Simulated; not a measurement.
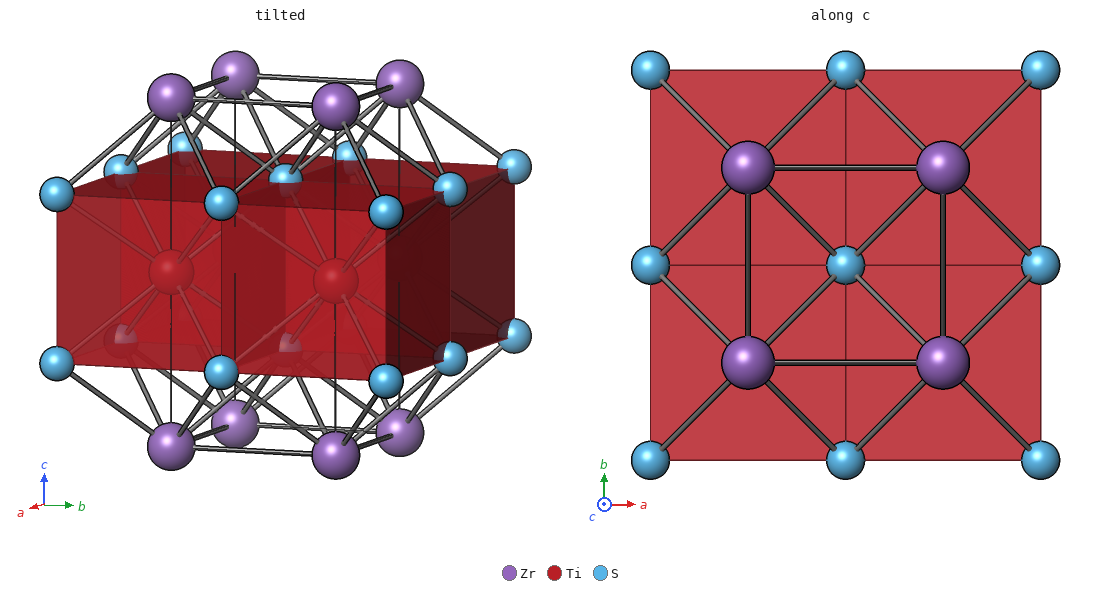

The image is a polyhedral drawing of a crystal, viewed slightly off an axis and along the c axis. The frame is the conventional unit cell; atoms at its boundary are shown with their periodic copies. A few atoms beyond the faces are included. Cell: a = 3.15 Å, b = 3.15 Å, c = 6.28 Å, α = 90.00°, β = 90.00°, γ = 90.00°.

It derives from a structure type filled with these elements by a generator (whether the compound takes this form wasn't checked). Earlier steps of the study may have refined or changed the cell and positions. A calculation with the program used it as input.

What can be read from this drawing?

The formula is ZrTiS₂. Symmetry: P4/mmm (No. 123), primitive tetragonal lattice. It has 4 atoms to the cell (1 Zr, 1 Ti, 2 S). The polyhedra are TiS8 cubes; they share edges and faces. The Ti atoms are each bonded to eight S in a cubic arrangement at about 2.7 Å. S bonds to four Zr and four Ti in a cubic arrangement (about 2.8 Å to Zr, 2.7 Å to Ti). Not all metal-metal contacts are counted. The bonds build a three-dimensional framework.

The calculation used DFT PBE, scalar-relativistic, plane waves, PAW, with a basis cut at 420 eV, a 14×14×8 mesh of k-points, Gaussian smearing of 0.1 eV, no spin polarisation.

Is it conducting or gapped at this level?

A metal: bands cross the Fermi level.

List the Bader charges.

Zr +1.33 e; Ti +1.21 e; S -1.27 e.

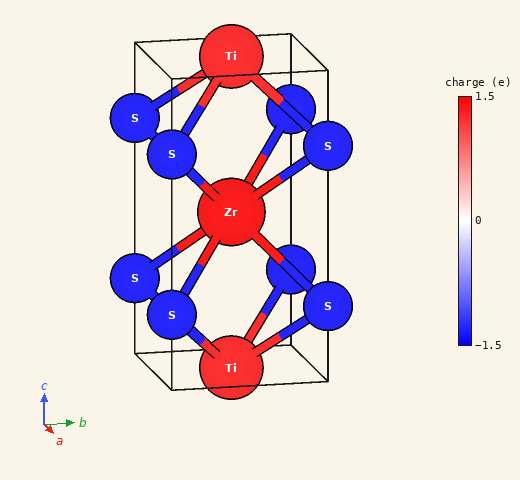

The atoms coloured by those charges. The run's cell of 4 atoms is drawn, so axes and origin can differ from the first picture.

Do the forces and the stress vanish for this geometry?

Yes. All forces vanish to within 0.01 eV/Å. The pressure is 0.0 GPa, close to zero.

The PBE single point behind this (4 atoms in its input) took 63 s on one thread of Arm Neoverse V1, with a peak memory of 0.57 GiB. The command was `dft run input.yaml --threads 1 --pin off --max-ram 2560MiB --backend cpu --events-out ev --progress --plain --runs-dir out`. The host was shared, and the program was a development build.
